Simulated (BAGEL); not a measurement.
**C3H4O2 (2-oxetanone): HF/6-31G(d) (density fitting with cc-pvqz-jkfit, spherical functions)**

Aim: the vertical ionisation energy of C3H4O2 (2-oxetanone) at HF/6-31G* (density fitting with cc-pvqz-jkfit, spherical functions), from 2 runs. 

The calculation is run with BAGEL 1.2.2.

**Experimental background.**

From NIST CCCBDB, for the gas: dipole moment 4.18 D.

The runs below are set against these values where they give the same quantity.

### 1 The structure to begin with

The species is C3H4O2 (9 atoms), meant as a singlet with charge 0. As SMILES, `O=C1CCO1`. The coordinates come from a PBE0-D4/def2-TZVP relaxation.

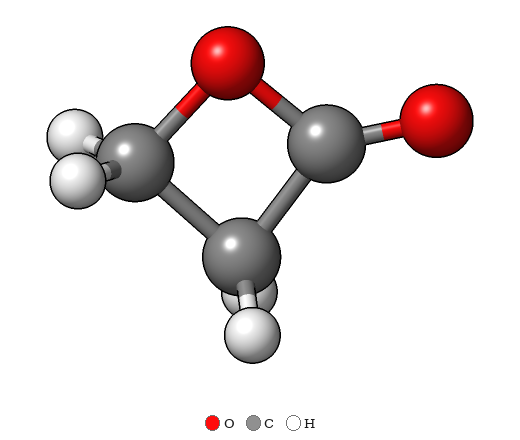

Viewed from a chosen angle; oxygen red, carbon grey, hydrogen white.

### 2 The energy at HF/6-31G(d) (density fitting with cc-pvqz-jkfit, spherical functions)

File job.json:

```json
{ "bagel" : [

{
  "title" : "molecule",
  "basis" : "6-31gs.json",
  "df_basis" : "cc-pvqz-jkfit",
  "angstrom" : true,
  "geometry" : [
    { "atom" : "O", "xyz" : [      -0.260390,       0.465310,      -2.282850 ] },
    { "atom" : "C", "xyz" : [      -0.252220,       0.226590,      -1.124240 ] },
    { "atom" : "C", "xyz" : [       0.770770,       0.020660,      -0.021540 ] },
    { "atom" : "C", "xyz" : [      -0.464540,      -0.184870,       0.848780 ] },
    { "atom" : "O", "xyz" : [      -1.325040,       0.034850,      -0.303280 ] },
    { "atom" : "H", "xyz" : [       1.413500,      -0.845800,      -0.170900 ] },
    { "atom" : "H", "xyz" : [       1.376610,       0.900810,       0.189430 ] },
    { "atom" : "H", "xyz" : [      -0.610920,      -1.186870,       1.251040 ] },
    { "atom" : "H", "xyz" : [      -0.647770,       0.569320,       1.613550 ] }
  ]
},

{ "title" : "hf" },

{ "title" : "print", "file" : "orbitals.molden", "orbitals" : true }

]}
```

The basis set 6-31G* is read from a file made from the Basis Set Exchange's data (not shown).

Started as:

```console
$ BAGEL_NUM_THREADS=1 BAGEL job.json > job.out
```

The log of the run:

```text
* using 1 threads per process

  ===============================================================
  ===============================================================

  *** Geometry ***

  { "atom" : "O", "xyz" : [     -0.492066,      0.879308,     -4.313961 ] },
  { "atom" : "C", "xyz" : [     -0.476627,      0.428193,     -2.124506 ] },
  { "atom" : "C", "xyz" : [      1.456544,      0.039042,     -0.040705 ] },
  { "atom" : "C", "xyz" : [     -0.877853,     -0.349354,      1.603962 ] },
  { "atom" : "O", "xyz" : [     -2.503963,      0.065857,     -0.573116 ] },
  { "atom" : "H", "xyz" : [      2.671128,     -1.598330,     -0.322954 ] },
  { "atom" : "H", "xyz" : [      2.601416,      1.702284,      0.357971 ] },
  { "atom" : "H", "xyz" : [     -1.154471,     -2.242859,      2.364123 ] },
  { "atom" : "H", "xyz" : [     -1.224108,      1.075859,      3.049168 ] },

  Number of auxiliary basis functions:      734

  Since a DF basis is specified, we compute 2- and 3-index integrals:
    o Being stored without compression. Storage requirement is 0.036 GB

  Number of basis functions:       78
  Number of electrons      :       38

    * METHOD: MOLECULE                             0.98

  *** RHF ***

  === Nuclear Repulsion ===
   172.6081966984

      * DIIS with orbital gradients will be used.

  === RHF iteration (6-31gs.json) ===
      0       -265.40226206          0.02250637           0.15
      1       -265.54445718          0.01603509           0.15
      2       -265.63584360          0.00211816           0.15
      3       -265.63829304          0.00089762           0.15
      4       -265.63870055          0.00025287           0.16
      5       -265.63877335          0.00014847           0.15
      6       -265.63879409          0.00006243           0.15
      7       -265.63880065          0.00001626           0.15
      8       -265.63880080          0.00000894           0.15
      9       -265.63880083          0.00000212           0.15
     10       -265.63880083          0.00000088           0.15
     11       -265.63880083          0.00000027           0.15
     12       -265.63880083          0.00000012           0.15
     13       -265.63880083          0.00000004           0.15
     14       -265.63880083          0.00000002           0.15
     15       -265.63880083          0.00000001           0.15
    * SCF iteration converged.

    * Permanent dipole moment:
           (   -0.887154,     0.314125,    -1.613232) a.u.

    * METHOD: HF                                   2.69

    * METHOD: PRINT                                0.03

  ===============================================================
```

Run time: 3.9 s. Hardware: 1 thread of Arm Neoverse N1, shared host; peak memory 0.14 GiB.

### 3 The doublet cation at the same level

File job.json:

```json
{ "bagel": [

{
  "title": "molecule",
  "basis": "6-31gs.json",
  "df_basis": "cc-pvqz-jkfit",
  "angstrom": true,
  "geometry": [
    { "atom": "O", "xyz": [      -0.260390,       0.465310,      -2.282850 ] },
    { "atom": "C", "xyz": [      -0.252220,       0.226590,      -1.124240 ] },
    { "atom": "C", "xyz": [       0.770770,       0.020660,      -0.021540 ] },
    { "atom": "C", "xyz": [      -0.464540,      -0.184870,       0.848780 ] },
    { "atom": "O", "xyz": [      -1.325040,       0.034850,      -0.303280 ] },
    { "atom": "H", "xyz": [       1.413500,      -0.845800,      -0.170900 ] },
    { "atom": "H", "xyz": [       1.376610,       0.900810,       0.189430 ] },
    { "atom": "H", "xyz": [      -0.610920,      -1.186870,       1.251040 ] },
    { "atom": "H", "xyz": [      -0.647770,       0.569320,       1.613550 ] }
  ]
},

{ "title": "uhf", "charge": 1, "nopen": 1 },

{ "title": "print", "file": "orbitals.molden", "orbitals": true }

]}
```

The basis set 6-31G* is read from a file made from the Basis Set Exchange's data (not shown).

Started as:

```console
$ BAGEL_NUM_THREADS=1 BAGEL job.json > job.out
```

The log of the run:

```text
* using 1 threads per process

  ===============================================================
  ===============================================================

  *** Geometry ***

  { "atom" : "O", "xyz" : [     -0.492066,      0.879308,     -4.313961 ] },
  { "atom" : "C", "xyz" : [     -0.476627,      0.428193,     -2.124506 ] },
  { "atom" : "C", "xyz" : [      1.456544,      0.039042,     -0.040705 ] },
  { "atom" : "C", "xyz" : [     -0.877853,     -0.349354,      1.603962 ] },
  { "atom" : "O", "xyz" : [     -2.503963,      0.065857,     -0.573116 ] },
  { "atom" : "H", "xyz" : [      2.671128,     -1.598330,     -0.322954 ] },
  { "atom" : "H", "xyz" : [      2.601416,      1.702284,      0.357971 ] },
  { "atom" : "H", "xyz" : [     -1.154471,     -2.242859,      2.364123 ] },
  { "atom" : "H", "xyz" : [     -1.224108,      1.075859,      3.049168 ] },

  Number of auxiliary basis functions:      734

  Since a DF basis is specified, we compute 2- and 3-index integrals:
    o Being stored without compression. Storage requirement is 0.036 GB

  Number of basis functions:       78
  Number of electrons      :       38

    * METHOD: MOLECULE                             0.99

  *** Open-shell HF ***

  === Nuclear Repulsion ===
   172.6081966984

      * DIIS with orbital gradients will be used.

  === UHF iteration (6-31gs.json) ===
      0       -264.89528745          0.04796173           0.33
      1       -265.01797756          0.04427043           0.34
      2       -265.09181197          0.03472012           0.31
      3       -265.22666781          0.00453969           0.30
      4       -265.24718072          0.00370307           0.30
      5       -265.25817316          0.00256661           0.30
      6       -265.26950182          0.00120025           0.30
      7       -265.26946573          0.00089387           0.31
      8       -265.27024628          0.00026821           0.32
      9       -265.27046747          0.00019004           0.30
[... 18 lines of this table left out ...]
     28       -265.27078971          0.00000003           0.30
     29       -265.27078971          0.00000002           0.31
     30       -265.27078971          0.00000001           0.30
     31       -265.27078971          0.00000001           0.30
    * SCF iteration converged.

    * S^2 (UHF) is 0.9862

    * Permanent dipole moment:
           (   -0.323531,     0.299684,    -1.485829) a.u.

    * METHOD: UHF                                 10.34

    * METHOD: PRINT                                0.02

  ===============================================================
```

It took 12 s on 1 thread of Arm Neoverse N1, shared host; peak memory 0.14 GiB.

### 4 Summary of results

Level: HF/6-31G* (density fitting with cc-pvqz-jkfit, spherical functions).

| quantity | value |
| --- | --- |
| singlet C3H4O2: total energy | -265.63880 Eh |
| singlet C3H4O2: dipole moment | 4.75 D |
| singlet C3H4O2: HOMO energy | -12.08 eV |
| singlet C3H4O2: LUMO energy | 4.86 eV |
| singlet C3H4O2: HOMO–LUMO gap | 16.94 eV |
| doublet cation: total energy | -265.27079 Eh |
| doublet cation: ⟨S²⟩ | 0.986 |
| vertical ionisation energy (to the doublet cation) | 10.014 eV |

The vertical ionisation energy comes to 10.01 eV (966 kJ/mol). The negative HOMO energy of the first species, 12.08 eV, lies 2.07 eV above that difference. At HF/6-31G*: Experiment gives 4.18 D for the dipole moment (NIST CCCBDB), so the computed value is 0.57 D (14 %) too high. ⟨S²⟩ (doublet cation) is 0.99 where a pure doublet has 0.75: the reference is spin-contaminated.
